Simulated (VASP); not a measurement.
# Neighbours in SrIr₂, shell by shell

SrIr₂ (space group Fd3̄m, No. 227); a = 7.649 Å. Cell and atoms were relaxed with PBEsol in VASP.

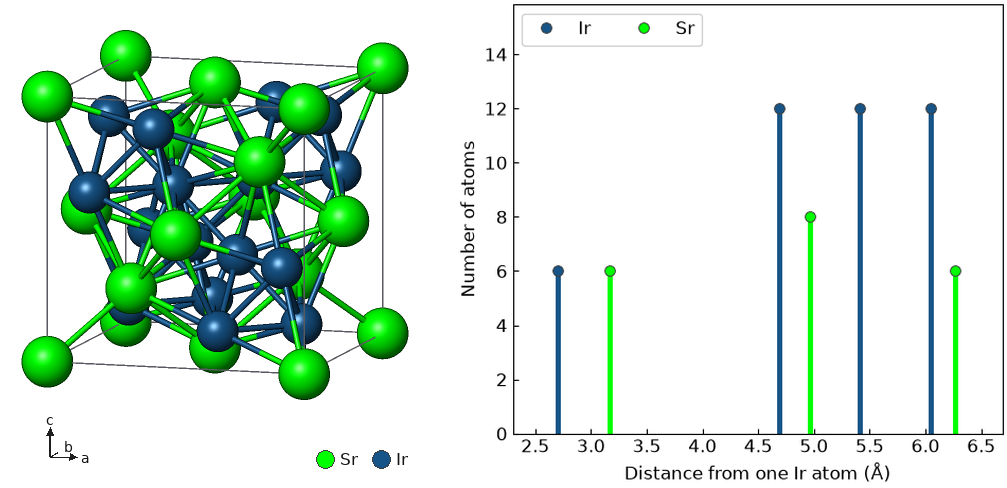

Counting outward from one Ir, the atoms come in shells: 6 Ir at 2.70 Å, 6 Sr at 3.17 Å, 12 Ir at 4.68 Å and 8 Sr at 4.97 Å. These are the distances at which a pair distribution function of the crystal peaks. The nearest atoms are Ir themselves.

```
distance (Å)  element  atoms
       2.704       Ir      6
       3.171       Sr      6
       4.684       Ir     12
       4.968       Sr      8
       5.408       Ir     12
       6.047       Ir     12
       6.269       Sr      6
```

Measured cost: 84 s on 8 MPI ranks of Intel Xeon Platinum 8259CL at 2.50GHz (Skylake/Cascade Lake), shared host (VASP, cell relaxation, PBEsol, SrIr2, 6 atoms, k-mesh 5×5×5, cutoff 450 eV).
